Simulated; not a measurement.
**Ba_Li in LiF (Fm-3m), charge 0**

Aim: the structure, spin and electronic states of Ba_Li in LiF (Fm-3m) with charge 0. The model is a cell of 54 host atoms with 1 Li taken out and 1 Ba put in.

Program: an electronic-structure code. Level of theory: plane-wave PAW DFT, PBEsol; relaxation and single points of a defect supercell. Results are calculated unless marked as measured.

### 1. The starting structure

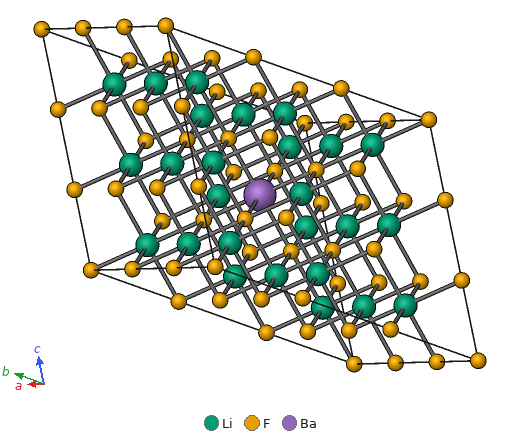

The starting structure, seen from a free direction (lithium teal, fluorine orange, barium purple). Bonds to atoms that aren't drawn are left out. Some periodic images of atoms are drawn too.

The cell holds 54 atoms: 26 Li, 27 F and 1 Ba. Its edges and angles: a = 8.499 Å, b = 8.499 Å, c = 8.499 Å, α = 60.0°, β = 60.0°, γ = 60.0°. It derives from LiF (space group Fm-3m). Nearest the centre at fractional (0.667, 0.667, 0.333): Ba51 at 0.00 Å, F28 at 2.00 Å, F34 at 2.00 Å, F32 at 2.00 Å, F44 at 2.00 Å, F46 at 2.00 Å, F50 at 2.00 Å, Li13 at 2.83 Å.

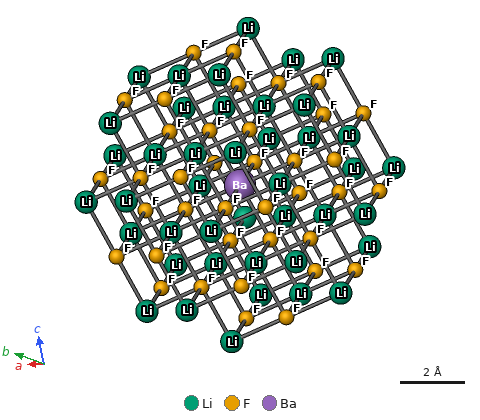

The atoms within 5 Å of the centre.

Structure file:

```xyz
54
Lattice="0.0000 6.0099 6.0099 6.0099 0.0000 6.0099 6.0099 6.0099 0.0000" Properties=species:S:1:pos:R:3 pbc="T T T"
Li    0.0000    0.0000    0.0000
F     2.0033    2.0033    2.0033
Li    2.0033    2.0033    0.0000
F     4.0066    4.0066    2.0033
Li    4.0066    4.0066    0.0000
F     6.0099    6.0099    2.0033
Li    2.0033    0.0000    2.0033
F     4.0066    2.0033    4.0066
Li    4.0066    2.0033    2.0033
F     6.0099    4.0066    4.0066
Li    6.0099    4.0066    2.0033
F     8.0132    6.0099    4.0066
Li    4.0066    0.0000    4.0066
F     6.0099    2.0033    6.0099
Li    6.0099    2.0033    4.0066
F     8.0132    4.0066    6.0099
Li    8.0132    4.0066    4.0066
F    10.0165    6.0099    6.0099
Li    0.0000    2.0033    2.0033
F     2.0033    4.0066    4.0066
Li    2.0033    4.0066    2.0033
F     4.0066    6.0099    4.0066
Li    4.0066    6.0099    2.0033
F     6.0099    8.0132    4.0066
Li    2.0033    2.0033    4.0066
F     4.0066    4.0066    6.0099
Li    4.0066    4.0066    4.0066
F     6.0099    6.0099    6.0099
Li    6.0099    6.0099    4.0066
F     8.0132    8.0132    6.0099
Li    4.0066    2.0033    6.0099
F     6.0099    4.0066    8.0132
Li    6.0099    4.0066    6.0099
F     8.0132    6.0099    8.0132
Li    8.0132    6.0099    6.0099
F    10.0165    8.0132    8.0132
Li    0.0000    4.0066    4.0066
F     2.0033    6.0099    6.0099
Li    2.0033    6.0099    4.0066
F     4.0066    8.0132    6.0099
Li    4.0066    8.0132    4.0066
F     6.0099   10.0165    6.0099
Li    2.0033    4.0066    6.0099
F     4.0066    6.0099    8.0132
Li    4.0066    6.0099    6.0099
F     6.0099    8.0132    8.0132
Li    6.0099    8.0132    6.0099
F     8.0132   10.0165    8.0132
Li    4.0066    4.0066    8.0132
F     6.0099    6.0099   10.0165
Ba    6.0099    6.0099    8.0132
F     8.0132    8.0132   10.0165
Li    8.0132    8.0132    8.0132
F    10.0165   10.0165   10.0165
```

Known beforehand: the electronic dielectric constant, 2.09, and the static one, 9.46, from a response run on this crystal (DFPT, PBEsol) at that run's own cell.

The cell's shortest repeat is 8.5 Å.

Spin is on, and the cell's moment is fixed at 1 μB.

### 2. Relaxation, PBEsol

Random displacements of about 0.05 Å break the site symmetry at the start, so that the relaxation can reach a distorted minimum if there is one. Forces are taken at one point at (¼, ¼, ¼). The electron count is odd, so at least one spin is unpaired; this run locks the moment at 1 μB.

Contents of q0_M1.relax/input.yaml:

```yaml
crystal:
  lattice:
    - [0.0, 2.00329385, 2.00329385]
    - [2.00329385, 0.0, 2.00329385]
    - [2.00329385, 2.00329385, 0.0]
  atoms:
    - { symbol: Li, position: [0.0, 0.0, 0.0] }
    - { symbol: F, position: [0.5, 0.5, 0.5] }
  supercell: [3, 3, 3]
  defects: [{ substitution: { at: 50, symbol: Ba } }]
basis:
  ecutwfc: 420
  xc_grid: 2
hamiltonian:
  xc: pbesol
  pseudopotentials: { kind: paw, paw: { folder: soft_1 }, xc_functional: pbe }
kpoints:
  mp_grid: { grid: [1, 1, 1], shift: [0.25, 0.25, 0.25] }
magnetization:
  spin_polarized: true
  initial_magnetization: 1
  spin_locking: { lock_magnetization: hard }
scf:
  occupations: { method: fixed }
  max_iter: 60
output:
  forces: true
  charged_corrections: { epsilon: 2.09, static_epsilon: 9.46 }
relax:
  f_tol: 0.02
  max_steps: 80
  random_displacement: { amplitude: 0.05, seed: 7665 }
checkpoint:
  write: "../q0_M1.relax.run"
  compress: false
  write_wavefunctions: true
  write_every: 100000
```

The run is started by

```bash
> dft run input.yaml --threads 4 --pin off --max-ram 7536MiB --backend cpu --events-out ev --progress --plain --runs-dir out
```

Numbers of over 12 decimals in the logs are rounded to 6 here.

Log:

```text
[... repeated set-up lines and file paths are left out, and long positions are rounded to six places ...]
Engine: dft, aarch64-unknown-linux-gnu
Pseudopotentials: kind: paw
Pseudopotential: Li, paw, valence charge 3, recommended cutoff 420 eV (normal), soft_1/Li.paw
Pseudopotential: F, paw, valence charge 7, recommended cutoff 420 eV (normal), soft_1/F.paw
Pseudopotential: Ba, paw, valence charge 10, recommended cutoff 420 eV (normal), soft_1/Ba.paw
Functional definition: PBEsol
  exchange = pbesol_x
  correlation = pbesol_c
Crystal: 54 atoms, lattice volume = 434.138 Å³
Basis set: ecut = 420 eV, 8441 PW (Γ), exchange–correlation on 120×120×120 points (8 copies of the dense FFT grid, shifted against one another)
Bands: 193, of which v1, the nominal top of the filled ones, is band 139 counted from 1 (138 counted from 0)
Symmetry: 1 space group operations
k-points: 1
Non-local potential: Li, projectors of the file, l = 0: 3, l = 1: 2, l = 2: 1
Non-local potential: F, projectors of the file, l = 0: 2, l = 1: 2, l = 2: 1
Non-local potential: Ba, projectors of the file, l = 0: 3, l = 1: 2, l = 2: 2, l = 3: 2
PAW form: soft (Blöchl's): semilocal exchange-correlation on the pseudo side does not see the compensation charge
PAW frozen core: F, regenerated for the run's functional, and the local potential with it (the file was generated under x = pbe(κ = 0.804, μ = 0.219515), c = pbe(β = 0.066725))
PAW frozen core: Ba, regenerated for the run's functional, and the local potential with it (the file was generated under x = pbe(κ = 0.804, μ = 0.219515), c = pbe(β = 0.066725))
PAW one-centre angular grid: Li, 110 points (default); XC on 64 Gauss nodes
PAW one-centre angular grid: F, 110 points (default); XC on 64 Gauss nodes
PAW one-centre angular grid: Ba, 194 points (default); XC on 64 Gauss nodes
Initial density: superposition of atomic densities (chi_scale 0.1, normalization cell, long waves kept (reshape's long-wave potential 0.18 eV rms))
Starting moments: Σ|m| = 1 μB on 54 of 54 sites
Initial wavefunctions: pseudopotential atomic-orbital guess
Functional: x = pbesol(κ = 0.804, μ = 0.123457), c = pbesol(β = 0.046)
SCF iter   1: F=—  HF=-32827.756208 eV  |F-HF|=—  |Δ(HF+E_count)|=         —  Δρ=4.60e-2 (↑4.60e-2 ↓4.05e-2)  dr2=4.91e1  dr2_m=2.21e-1  M=1.000 μB ∫|m|=1.025 μB  β_m=0.30  ethr=3.10e-3  ⟨swp⟩=8.0  Hψ=1443  notcnv=0  defer=104
preconditioner: auto → Resta (q_TF=auto, 2.531 Å⁻¹)  ε∞=3.5  [insulator: Δε(μ)=0.197 eV  Ē_g=14.666 eV  n_scr=112 (ndim 8)  ℏωp=23.2 eV  f_vac=0.000  ε∞_Penn≈3.5]
spin=Collinear: Resta preconditioning applied to the charge; magnetization (m = ρ↑ − ρ↓) channel mixes plain (no charge-response kernel on spin).
SCF iter   2: F=—  HF=-32820.520830 eV  |F-HF|=—  |Δ(HF+E_count)|=    7.24e0  Δρ=2.48e-2 (↑2.21e-2 ↓2.48e-2)  dr2=1.14e1  dr2_m=3.25e-2  M=1.000 μB ∫|m|=1.005 μB  β_m=0.40  ethr=3.10e-3  ⟨swp⟩=4.5  Hψ=652  notcnv=0  defer=103
SCF iter   3: F=—  HF=-32819.533142 eV  |F-HF|=—  |Δ(HF+E_count)|=   9.88e-1  Δρ=1.28e-2 (↑1.13e-2 ↓1.28e-2)  dr2=2.92e0  dr2_m=4.59e-3  M=1.000 μB ∫|m|=1.015 μB  β_m=0.52  ethr=3.10e-3  ⟨swp⟩=5.5  Hψ=586  notcnv=0  defer=104
SCF iter   4: F=—  HF=-32819.133606 eV  |F-HF|=—  |Δ(HF+E_count)|=   4.00e-1  Δρ=2.68e-3 (↑2.68e-3 ↓2.50e-3)  dr2=9.30e-2  dr2_m=2.29e-3  M=1.000 μB ∫|m|=1.037 μB  β_m=0.55  ethr=1.05e-3  ⟨swp⟩=5.5  Hψ=626  notcnv=0  defer=102
SCF iter   5: F=—  HF=-32819.149581 eV  |F-HF|=—  |Δ(HF+E_count)|=   1.60e-2  Δρ=1.32e-3 (↑1.32e-3 ↓1.23e-3)  dr2=1.87e-2  dr2_m=7.91e-4  M=1.000 μB ∫|m|=1.037 μB  β_m=0.75  ethr=3.36e-5  ⟨swp⟩=5.5  Hψ=521  notcnv=0  defer=105
SCF iter   6: F=—  HF=-32819.160425 eV  |F-HF|=—  |Δ(HF+E_count)|=   1.08e-2  Δρ=2.59e-4 (↑2.59e-4 ↓2.23e-4)  dr2=7.42e-4  dr2_m=2.17e-5  M=1.000 μB ∫|m|=1.034 μB  β_m=0.78  ethr=6.75e-6  ⟨swp⟩=3.5  Hψ=495  notcnv=0  defer=105
SCF iter   7: F=—  HF=-32819.161146 eV  |F-HF|=—  |Δ(HF+E_count)|=   7.21e-4  Δρ=1.35e-4 (↑1.20e-4 ↓1.35e-4)  dr2=1.75e-4  dr2_m=4.09e-6  M=1.000 μB ∫|m|=1.033 μB  β_m=0.76  ethr=2.68e-7  ⟨swp⟩=2.0  Hψ=609  notcnv=0  defer=105
SCF iter   8: F=—  HF=-32819.161138 eV  |F-HF|=—  |Δ(HF+E_count)|=   7.79e-6  Δρ=3.14e-5 (↑2.88e-5 ↓3.14e-5)  dr2=1.06e-5  dr2_m=4.19e-7  M=1.000 μB ∫|m|=1.033 μB  β_m=0.81  ethr=6.33e-8  ⟨swp⟩=2.0  Hψ=519  notcnv=0  defer=105
SCF iter   9: F=-32819.161138 eV  HF=-32819.161139 eV  |F-HF|=1.15e-6  |Δ(HF+E_count)|=   1.27e-6  Δρ=1.41e-5 (↑1.41e-5 ↓1.34e-5)  dr2=1.82e-6  dr2_m=2.60e-8  M=1.000 μB ∫|m|=1.033 μB  ethr=3.61e-9  ⟨swp⟩=4.0  Hψ=844  notcnv=0
SCF 1 converged in 9 iterations: F = -32819.161138 eV  dr2 = 1.82e-6
  greatest PAW one-centre occupation: 1.000 electrons in one spin orbital (limit 2), on the Li atom at site 28 (counted from 0), in its partial waves of l = 0
relax step   1: F+E_penalty+E_count = -32819.16113826 eV  Δ(F+E_penalty+E_count) = +0.000e0 eV  max|allowed force component| = 1.129e1 eV/Å  Δτ_max = 0.0000 Å  (9 SCF iters, dr2 threshold 1.00e-5 eV, accepted)
[... the SCF cycles and remarks between the steps are left out from here to the last step ...]
relax step   2: F+E_penalty+E_count = -32826.42315950 eV  Δ(F+E_penalty+E_count) = -7.262e0 eV  max|allowed force component| = 3.872e0 eV/Å  Δτ_max = 0.1950 Å  (8 SCF iters, dr2 threshold 1.00e-4 eV, accepted)
relax step   3: F+E_penalty+E_count = -32828.90866653 eV  Δ(F+E_penalty+E_count) = -2.486e0 eV  max|allowed force component| = 1.130e0 eV/Å  Δτ_max = 0.1630 Å  (7 SCF iters, dr2 threshold 1.00e-4 eV, accepted)
relax step   4: F+E_penalty+E_count = -32829.34709920 eV  Δ(F+E_penalty+E_count) = -4.384e-1 eV  max|allowed force component| = 4.545e-1 eV/Å  Δτ_max = 0.2000 Å  (6 SCF iters, dr2 threshold 1.00e-4 eV, accepted)
relax step   5: F+E_penalty+E_count = -32829.49326656 eV  Δ(F+E_penalty+E_count) = -1.462e-1 eV  max|allowed force component| = 1.245e-1 eV/Å  Δτ_max = 0.0631 Å  (5 SCF iters, dr2 threshold 1.76e-5 eV, accepted)
relax step   6: F+E_penalty+E_count = -32829.50629249 eV  Δ(F+E_penalty+E_count) = -1.303e-2 eV  max|allowed force component| = 6.385e-2 eV/Å  Δτ_max = 0.0129 Å  (5 SCF iters, dr2 threshold 1.16e-6 eV, accepted)
relax step   7: F+E_penalty+E_count = -32829.41922772 eV  Δ(F+E_penalty+E_count) = +8.706e-2 eV  max|allowed force component| = 5.950e-1 eV/Å  Δτ_max = 0.1089 Å  (8 SCF iters, rejected (line search))
relax step   8: F+E_penalty+E_count = -32829.51573807 eV  Δ(F+E_penalty+E_count) = -9.446e-3 eV  max|allowed force component| = 2.207e-2 eV/Å  Δτ_max = 0.0249 Å  (8 SCF iters, accepted)
relax step   9: F+E_penalty+E_count = -32829.51610441 eV  Δ(F+E_penalty+E_count) = -3.663e-4 eV  max|allowed force component| = 2.442e-2 eV/Å  Δτ_max = 0.0199 Å  (8 SCF iters, accepted)
relax step  10: F+E_penalty+E_count = -32829.50823030 eV  Δ(F+E_penalty+E_count) = +7.874e-3 eV  max|allowed force component| = 9.256e-2 eV/Å  Δτ_max = 0.0367 Å  (8 SCF iters, rejected (line search))
relax step  11: F+E_penalty+E_count = -32829.51554228 eV  Δ(F+E_penalty+E_count) = +5.621e-4 eV  max|allowed force component| = 3.638e-2 eV/Å  Δτ_max = 0.0183 Å  (8 SCF iters, rejected (line search))
SCF iter   1: F=—  HF=-32829.516096 eV  |F-HF|=—  |Δ(HF+E_count)|=         —  Δρ=4.41e-4 (↑4.24e-4 ↓4.41e-4)  dr2=1.05e-3  dr2_m=3.09e-5  M=1.000 μB ∫|m|=1.024 μB  β_m=0.30  ethr=2.48e-6  ⟨swp⟩=5.0  Hψ=722  notcnv=0  defer=105
SCF iter   2: F=—  HF=-32829.516254 eV  |F-HF|=—  |Δ(HF+E_count)|=   1.58e-4  Δρ=3.13e-4 (↑2.96e-4 ↓3.13e-4)  dr2=5.27e-4  dr2_m=1.42e-5  M=1.000 μB ∫|m|=1.024 μB  β_m=0.65  ethr=3.79e-7  ⟨swp⟩=1.0  Hψ=402  notcnv=0  defer=104
SCF iter   3: F=—  HF=-32829.516449 eV  |F-HF|=—  |Δ(HF+E_count)|=   1.95e-4  Δρ=4.47e-5 (↑4.17e-5 ↓4.47e-5)  dr2=2.42e-5  dr2_m=1.74e-7  M=1.000 μB ∫|m|=1.024 μB  β_m=0.61  ethr=1.90e-7  ⟨swp⟩=2.0  Hψ=562  notcnv=0  defer=100
SCF iter   4: F=—  HF=-32829.517030 eV  |F-HF|=—  |Δ(HF+E_count)|=   5.81e-4  Δρ=1.51e-5 (↑1.51e-5 ↓1.44e-5)  dr2=2.66e-6  dr2_m=1.10e-7  M=1.000 μB ∫|m|=1.024 μB  β_m=0.81  ethr=8.73e-9  ⟨swp⟩=2.0  Hψ=483  notcnv=0  defer=99
SCF iter   5: F=—  HF=-32829.517030 eV  |F-HF|=—  |Δ(HF+E_count)|=   3.93e-7  Δρ=3.64e-6 (↑3.57e-6 ↓3.64e-6)  dr2=1.83e-7  dr2_m=1.30e-9  M=1.000 μB ∫|m|=1.024 μB  β_m=0.84  ethr=9.59e-10  ⟨swp⟩=2.0  Hψ=512  notcnv=0  defer=99
SCF iter   6: F=-32829.517030 eV  HF=-32829.517030 eV  |F-HF|=3.69e-8  |Δ(HF+E_count)|=   8.02e-9  Δρ=2.26e-6 (↑2.22e-6 ↓2.26e-6)  dr2=5.12e-8  dr2_m=1.93e-10  M=1.000 μB ∫|m|=1.024 μB  ethr=3.61e-11  ⟨swp⟩=3.0  Hψ=836  notcnv=0
SCF 12 converged in 6 iterations: F = -32829.517030 eV  dr2 = 5.12e-8
relax step  12: F+E_penalty+E_count = -32829.51703011 eV  Δ(F+E_penalty+E_count) = -9.257e-4 eV  max|allowed force component| = 1.389e-2 eV/Å  Δτ_max = 0.0089 Å  (6 SCF iters, accepted)
NSCF: frozen V_eff on 1 k-points
the band table was solved once a step of the walk had ended and its energy, with any forces and stress, was formed, with the checks that follow a solve (1883 applications of the Hamiltonian). They found nothing against the state; [...]
SCF converged after 6 iterations
Stability checked in part: among states of this total moment the steps that led to this state did not find it unstable. No probe was made; neither looks for a lower state of another moment (fixed_total_moment; see scf.lower_state_search)
Magnetization: 1.0000 μB (139.0000 up, 138.0000 down)
Absolute magnetization: 1.0296 μB (∫|ρ↑−ρ↓|, with the PAW one-centre terms)
Spin contamination: 0.0017 ħ² per cell (⟨S²⟩ above its minimum at these occupations)
Per-site moments (μB) at R_I (Å): [(8.840736507151619e-5, 0.718747), (0.00021582, 0.790093), (0.000772005, 0.804148), [... 51 left out ...]
Free energy (F): -32829.517030 eV
Harris-Foulkes:  -32829.517030 eV  (|F-HF|=3.69e-8)
Internal energy: -32829.517030 eV  (E = F + TS)
E sigma→0 (E₀):  -32829.517030 eV
Fermi energy:    9.975480 (↑ 9.975480, ↓ 2.423812) eV
--- Per-component energies (eV) ---
  E_band       = -2885.357448
  E_kinetic    = 6000.242995
  E_local      = -17416.672925  (includes V_loc(G=0)·N_el)
  E_nonlocal   = 1962.189368
  E_hartree    = 6069.007748
  E_xc         = -2514.741467
  E_vxc        = -3123.632253  (∫ρ·V_xc dr)
  E_paw        = -11057.224799  (= ΣΔE_a)
  E_vpaw       = -2445.545086  (= ΣTr[D̂ρ^β])
  E_aug_tail   = 0.026354  (compensation charges beyond the density's cutoff)
  E_ewald      = -15873.641694
  E_core_change = 1.297389  (= ΣΔE_core)
  E_smearing   = -0.000000  (= −TS)
  E_closure    = 0.000000  (closes the sum)
  Σ components = -32829.517030   (vs F -32829.517030, Δ=0.00e0)
--- Forces (eV/Å), atoms counted from 1 ---
  atom   1  Li    -0.00025756    -0.00186586    -0.00131868
  atom   2  F      0.00054864    -0.00155403     0.00211028
  [... 25 atoms left out ...]
  atom  28  F     -0.00204539    -0.00210117    -0.01046660
  [... 3 atoms left out ...]
  atom  32  F      0.00064090    -0.00917155    -0.00050974
  [... 1 atom left out ...]
  atom  34  F      0.01362023    -0.00498577    -0.00269874
  atom  35  Li     0.00015636    -0.00315379    -0.00034166
  [... 8 atoms left out ...]
  atom  44  F     -0.01388486     0.00260513     0.00372262
  [... 1 atom left out ...]
  atom  46  F     -0.00171341     0.00907874    -0.00091771
  atom  47  Li    -0.00081439    -0.00023719    -0.00085758
  [... 2 atoms left out ...]
  atom  50  F     -0.00085371    -0.00071397     0.01050432
  atom  51  Ba     0.00096399     0.00047970    -0.00257518
  [... 1 atom left out ...]
  atom  53  Li    -0.00188327    -0.00046989     0.00037296
  [... 1 atom left out ...]
  max |Σ_I F_I| component: 2.69e-5 eV/Å
--- Band table (eV) ---
  k-point 0 ↑: bands = ["-38.4183", "-38.4052", "-38.4026", "-38.3898", [... 185 left out ...] "18.5586", "18.5623", "18.5647", "19.0202"]
  k-point 0 ↓: bands = ["-38.3916", "-38.3848", "-38.3824", "-38.3780", [... 185 left out ...] "18.5816", "18.6024", "18.6062", "19.0641"]
--- Relaxed structure (12 steps of the walk, 9 accepted, 0 SCFs on fresh bases) ---
  F+E_penalty+E_count = -32829.51703011 eV   max|allowed force component| = 1.389e-2 eV/Å
  atoms:
    - { symbol: Li, position: [0.007673, 0.006979, -0.007114] }
    - { symbol: F, position: [0.165839, 0.165350, 0.167426] }
    [... 25 atoms left out ...]
    - { symbol: F, position: [0.470103, 0.469277, 0.552608] }
    [... 3 atoms left out ...]
    - { symbol: F, position: [0.469973, 0.884416, 0.136997] }
    [... 1 atom left out ...]
    - { symbol: F, position: [0.449807, 0.862581, 0.530950] }
    - { symbol: Li, position: [0.318000, 0.665801, 0.683060] }
    [... 8 atoms left out ...]
    - { symbol: F, position: [0.884116, 0.469158, 0.137229] }
    [... 1 atom left out ...]
    - { symbol: F, position: [0.863289, 0.448395, 0.530678] }
    - { symbol: Li, position: [0.666667, 0.317209, 0.682900] }
    [... 2 atoms left out ...]
    - { symbol: F, position: [0.863453, 0.862826, 0.115880] }
    - { symbol: Ba, position: [0.666592, 0.666140, 0.333707] }
    [... 1 atom left out ...]
    - { symbol: Li, position: [0.669406, 0.669399, 0.678626] }
    [... 1 atom left out ...]
```

The job ended after 96 s (4 threads of Arm Neoverse V1, shared host; peak memory 1.3 GiB).

The steps of the relaxation:

```
step  energy less that of the first step (eV)  largest force component (eV/Å)
   1                                   0.0000                         11.2875
   2                                  -7.2620                          3.8720
   3                                  -9.7475                          1.1298
   4                                 -10.1860                          0.4545
   5                                 -10.3321                          0.1245
   6                                 -10.3452                          0.0639
   7                                 -10.2581                          0.5949
   8                                 -10.3546                          0.0221
   9                                 -10.3550                          0.0244
  10                                 -10.3471                          0.0926
  11                                 -10.3544                          0.0364
  12                                 -10.3559                          0.0139
```

Relaxation steps 7, 10, 11 were tried and not accepted.

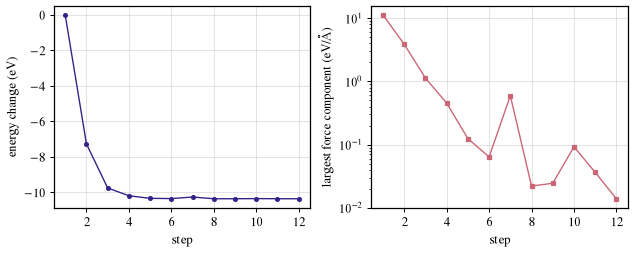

Energy and largest force along the relaxation.

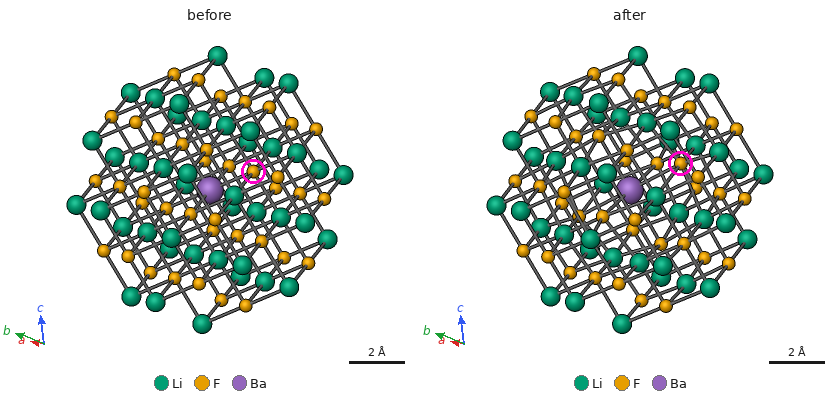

Before and after: the atoms that start within 5 Å of the centre. F28, which moves most, is ringed if it is among them.

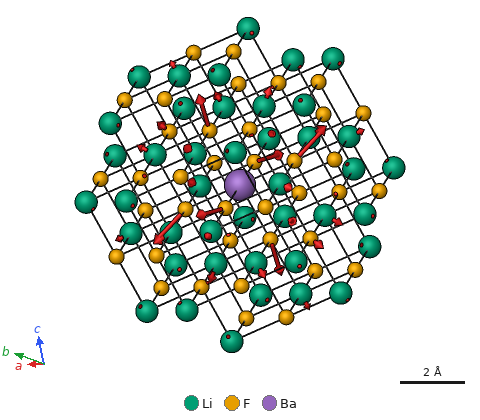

Displacements in the relaxation from the typed sites near the centre, exaggerated, the mean shift taken out; the longest in the cell stands for 0.41 Å.

The atoms that moved most (Å, from the sites as typed, ahead of the random displacement, the mean shift of all atoms taken out):

```
atom      dx      dy      dz  length
 F28   0.132   0.133  -0.361   0.407
 F32   0.129  -0.362   0.130   0.406
 F50  -0.128  -0.128   0.362   0.404
 F46  -0.125   0.361  -0.127   0.403
 F44  -0.362   0.125   0.123   0.402
 F34   0.362  -0.119  -0.122   0.400
 F26  -0.083  -0.084  -0.084   0.145
 F52   0.079   0.079   0.080   0.138
```

The largest force component ends at 0.0139 eV/Å, within the tolerance of 0.02 eV/Å. The energy fell by 10.36 eV, counted from the randomly displaced start.

Neighbours of Ba51 at the end:

```
atom  distance (Å)
 F32         2.371
 F44         2.371
 F28         2.372
 F50         2.372
 F34         2.372
 F46         2.373
Li33         2.956
Li45         2.956
Li49         2.956
Li15         2.957
Li39         2.957
Li53         2.958
Li21         2.965
Li37         2.965
Li13         2.965
 Li9         2.966
```

(Part 1 of 2 ends here.)

[Logs are printed without paths, hosts, clocks, repeated set-up lines and the standing remarks that a program may print on its own settings, such as how far it seeks lower states.]

[Hosts, paths, dates, database ids (printed as entryN), source tags and the programs' standing remarks are cut or masked in the printed files.]

[A defect's name tells the site on which it was built; relaxed atoms can leave that site.]

[For some hosts the program warned that the k-mesh of the response run may be too coarse for force constants and the static dielectric constant; such warnings are not shown here.]
